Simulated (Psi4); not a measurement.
**CH4O (methanol), step by step**

Aim: a structure relaxation (wB97X-D/def2-SVP), then the harmonic vibrations of CH4O (methanol). The job is set up through an ASE script.

The results are computed with Psi4 1.11.

**Measured values to compare with.**

NIST CCCBDB quotes, for the gas: dipole moment 1.7 D.

How close the calculation comes is told below.

## 1. The system as given

The species is CH4O (6 atoms), meant as a singlet with charge 0. SMILES: `CO`. All atoms were displaced at random from a relaxed shape. The run starts from this shape.

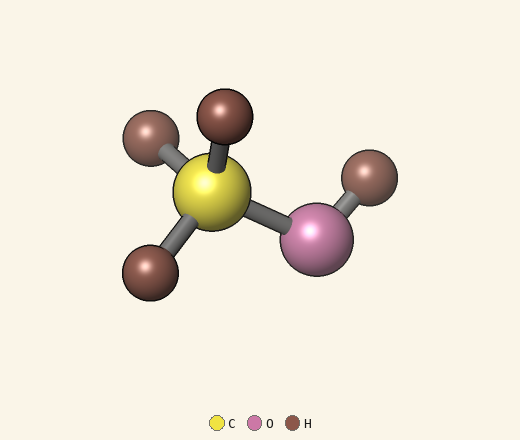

The structure, seen from a chosen angle (carbon yellow, oxygen pink, hydrogen brown).

## 2. A structure relaxation at wB97X-D/def2-SVP (density fitting) (run 1)

run_ase.py reads:

```python
import numpy as np
from ase.calculators.psi4 import Psi4
from ase import Atoms
from ase.optimize import LBFGS

atoms = Atoms(['C', 'O', 'H', 'H', 'H', 'H'], positions=[
    [-0.058620, -0.189128, -0.197079],
    [-0.036728, 0.301134, 1.042902],
    [-0.923445, -0.969817, -0.320702],
    [0.940425, -0.697123, -0.466209],
    [-0.221013, 0.576986, -1.089345],
    [0.585635, 0.961303, 1.147045],
])
calc = Psi4(atoms=atoms, method='wb97x-d', basis='def2-SVP', memory='1600MB', num_threads=1, charge=0, multiplicity=1, label='psi4-calc')
atoms.calc = calc

opt = LBFGS(atoms)
done = opt.run(fmax=0.05, steps=40)
print('converged:', done)
for s, p in zip(atoms.symbols, atoms.positions):
    print(f'{s:2s} {p[0]:12.6f} {p[1]:12.6f} {p[2]:12.6f}')
```

Launch:

```console
$ python run_ase.py
```

psi4-calc.dat:

```text
[...]
  Running in c1 symmetry.
[...]
  Nuclear repulsion =   40.460742275488684
[...]
  Multiplicity = 1
[...]
  Nalpha       = 9
  Nbeta        = 9
[...]
    Number of basis functions: 48
[...]
   @DF-RKS iter   1:  -115.48389290411936   -3.98155e-01   1.04271e-02 DIIS/ADIIS
[...]
   @DF-RKS iter  10:  -115.59611395670370   -6.67910e-12   8.81698e-09 DIIS
[...]
    Orbital Energies [Eh]
    ---------------------
    Doubly Occupied:
       1A    -19.246568     2A    -10.336582     3A     -1.105273
       4A     -0.765928     5A     -0.594075     6A     -0.521834
       7A     -0.508339     8A     -0.411506     9A     -0.351542
[...]
  @DF-RKS Final Energy:  -115.59611395670370
   => Energetics <=
    Nuclear Repulsion Energy =             40.4607422754886841
    One-Electron Energy =                -237.2149260709808516
    Two-Electron Energy =                  91.8163878178043404
    DFT Exchange-Correlation Energy =     -10.6574789905419713
    Empirical Dispersion Energy =          -0.0008389884739008
    VV10 Nonlocal Energy =                  0.0000000000000000
    Total Energy =                       -115.5961139567037037
[...]
 Multipole Moments:
 ------------------------------------------------------------------------------------
     Multipole            Electronic (a.u.)      Nuclear  (a.u.)        Total (a.u.)
 ------------------------------------------------------------------------------------
 L = 1.  Multiply by 2.5417464519 to convert [e a0] to [Debye]
 Dipole X            :         -0.1364973            0.5795886            0.4430913
 Dipole Y            :          0.6248992           -0.4105386            0.2143606
 Dipole Z            :          1.7647651           -2.2035629           -0.4387978
 Magnitude           :                                                    0.6594117
[...]
  -Total Gradient:
     Atom            X                  Y                   Z
    ------   -----------------  -----------------  -----------------
       1        0.000154281660    -0.000072491903     0.000022111599
       2       -0.000196032705     0.000240359225     0.000891445879
       3       -0.000151805321     0.000342883403     0.000056332723
       4        0.000571529094    -0.000313060017    -0.000617869489
       5       -0.000144513736    -0.000191963452    -0.000511599602
       6       -0.000212530194    -0.000097416577     0.000000546922
[...]
```

On the terminal:

```text
Step     Time          Energy          fmax
LBFGS:    0 hh:mm:ss    -3145.175071        4.343131
LBFGS:    1 hh:mm:ss    -3145.459835        1.377233
LBFGS:    2 hh:mm:ss    -3145.498676        0.671423
LBFGS:    3 hh:mm:ss    -3145.517580        0.385201
LBFGS:    4 hh:mm:ss    -3145.525144        0.284128
LBFGS:    5 hh:mm:ss    -3145.527929        0.195708
LBFGS:    6 hh:mm:ss    -3145.529873        0.084343
LBFGS:    7 hh:mm:ss    -3145.530212        0.053487
LBFGS:    8 hh:mm:ss    -3145.530480        0.048535
converged: True
C     -0.050297    -0.203727    -0.243109
O     -0.086700     0.316592     1.056361
H     -0.858373    -0.944323    -0.325957
H      0.900693    -0.720096    -0.482560
H     -0.225785     0.560516    -1.025333
H      0.606580     0.975751     1.138437
```

Wall time 23 s (1 thread of Intel Xeon 6975P-C (Granite Rapids), shared host); peak memory 0.54 GiB.

Steps, from the record of the run:

| step | energy from the first frame kept (eV) | largest force (eV/Å) |
| --- | --- | --- |
| 0 | 0.0000 | 4.3431 |
| 1 | -0.2848 | 1.3772 |
| 2 | -0.3236 | 0.6714 |
| 3 | -0.3425 | 0.3852 |
| 4 | -0.3501 | 0.2841 |
| 5 | -0.3529 | 0.1957 |
| 6 | -0.3548 | 0.0843 |
| 7 | -0.3551 | 0.0535 |
| 8 | -0.3554 | 0.0485 |

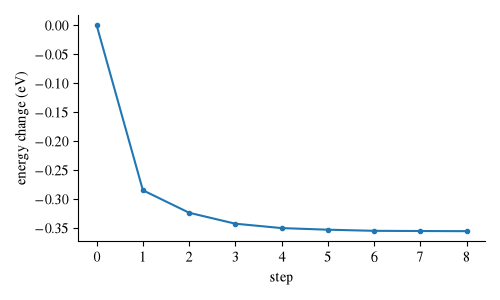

Energy along the run.

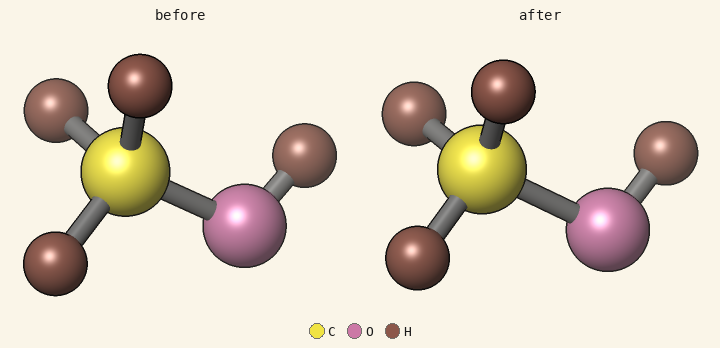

Before and after, at one scale.

After the run. Bond lengths: C1–O2 1.400 Å, C1–H3 1.099 Å, C1–H4 1.108 Å, C1–H5 1.108 Å, O2–H6 0.960 Å. Angles: C1–O2–H6 108.4°, O2–C1–H3 107.5°, O2–C1–H4 113.3°, O2–C1–H5 113.3°, H3–C1–H4 107.5°, H3–C1–H5 107.2°, H4–C1–H5 107.7°.

## 3. Vibrational wavenumbers at wB97X-D/def2-SVP (density fitting) (run 2)

run.py reads:

```python
import numpy as np
from ase.calculators.psi4 import Psi4
from ase import Atoms
from ase.vibrations import Vibrations

a = Atoms(['C', 'O', 'H', 'H', 'H', 'H'], positions=[
    [-0.029764, -0.205993, -0.233647],
    [-0.066167, 0.314326, 1.065823],
    [-0.837840, -0.946589, -0.316495],
    [0.921226, -0.722362, -0.473098],
    [-0.205253, 0.558250, -1.015871],
    [0.627113, 0.973485, 1.147899],
])
calc = Psi4(atoms=a, method='wb97x-d', basis='def2-SVP', memory='1600MB', num_threads=1, charge=0, multiplicity=1, label='calc')
a.calc = calc

vib = Vibrations(a, delta=0.005)
vib.run()
vib.summary()
```

Launch:

```console
$ python run.py
```

calc.dat:

```text
[...]
  Running in c1 symmetry.
[...]
  Nuclear repulsion =   40.454743263706376
[...]
  Multiplicity = 1
[...]
  Nalpha       = 9
  Nbeta        = 9
[...]
    Number of basis functions: 48
[...]
   @DF-RKS iter   1:  -115.48386209080985   -3.98924e-01   1.04290e-02 ADIIS/DIIS
[...]
   @DF-RKS iter  10:  -115.59611134719009   -6.84963e-12   8.80816e-09 DIIS
[...]
    Orbital Energies [Eh]
    ---------------------
    Doubly Occupied:
       1A    -19.246465     2A    -10.336597     3A     -1.104943
       4A     -0.766011     5A     -0.594045     6A     -0.521746
       7A     -0.508382     8A     -0.411120     9A     -0.351458
[...]
  @DF-RKS Final Energy:  -115.59611134719009
   => Energetics <=
    Nuclear Repulsion Energy =             40.4547432637063764
    One-Electron Energy =                -237.2048323569754302
    Two-Electron Energy =                  91.8120749583043363
    DFT Exchange-Correlation Energy =     -10.6572586054302381
    Empirical Dispersion Energy =          -0.0008386067951243
    VV10 Nonlocal Energy =                  0.0000000000000000
    Total Energy =                       -115.5961113471900887
[...]
 Multipole Moments:
 ------------------------------------------------------------------------------------
     Multipole            Electronic (a.u.)      Nuclear  (a.u.)        Total (a.u.)
 ------------------------------------------------------------------------------------
 L = 1.  Multiply by 2.5417464519 to convert [e a0] to [Debye]
 Dipole X            :         -0.1359537            0.5795879            0.4436342
 Dipole Y            :          0.6249950           -0.4105375            0.2144575
 Dipole Z            :          1.7632445           -2.1994679           -0.4362234
 Magnitude           :                                                    0.6580989
[...]
  -Total Gradient:
     Atom            X                  Y                   Z
    ------   -----------------  -----------------  -----------------
       1       -0.000146104802    -0.000378140716    -0.000077407537
       2       -0.000156689838     0.000124652285     0.000504061564
       3       -0.000147740313     0.000324175777    -0.000003430169
       4        0.000575596171    -0.000318564878    -0.000608781381
       5       -0.000154014313    -0.000186637034    -0.000502930973
       6        0.000046254455     0.000345942107     0.000527651930
[...]
```

On the terminal:

```text
---------------------
  #    meV     cm^-1
---------------------
  0    9.5i     76.7i
  1    0.7i      5.5i
  2    0.5i      4.0i
  3    0.3       2.1
  4    4.2      33.9
  5    6.4      52.0
  6   38.0     306.8
  7  134.3    1083.6
  8  141.5    1141.6
  9  146.8    1184.2
 10  170.4    1374.0
 11  183.0    1475.7
 12  184.0    1484.1
 13  186.8    1506.4
 14  370.2    2985.5
 15  378.1    3049.5
 16  389.7    3143.4
 17  487.5    3931.7
---------------------
Zero-point energy: 1.411 eV
```

Wall time 86 s (1 thread of Intel Xeon 6975P-C (Granite Rapids), shared host); peak memory 1 GiB.

## 4. Summary of results

| quantity | value |
| --- | --- |
| run 1, wB97X-D/def2-SVP: total energy at the end | -115.59611 Eh |
| run 1, wB97X-D/def2-SVP: dipole moment | 1.68 D |
| run 1, wB97X-D/def2-SVP: HOMO energy | -9.57 eV |
| run 1, wB97X-D/def2-SVP: LUMO energy | 3.84 eV |
| run 1, wB97X-D/def2-SVP: HOMO–LUMO gap | 13.41 eV |
| run 1, wB97X-D/def2-SVP: dispersion energy | -2.20 kJ/mol |

What this shows: The optimisation (run 1, wB97X-D/def2-SVP) took 8 steps and changed the energy by -0.355 eV. The measured dipole moment is 1.70 D (NIST CCCBDB); the computed value is 0.02 D (1.4 %) too low.
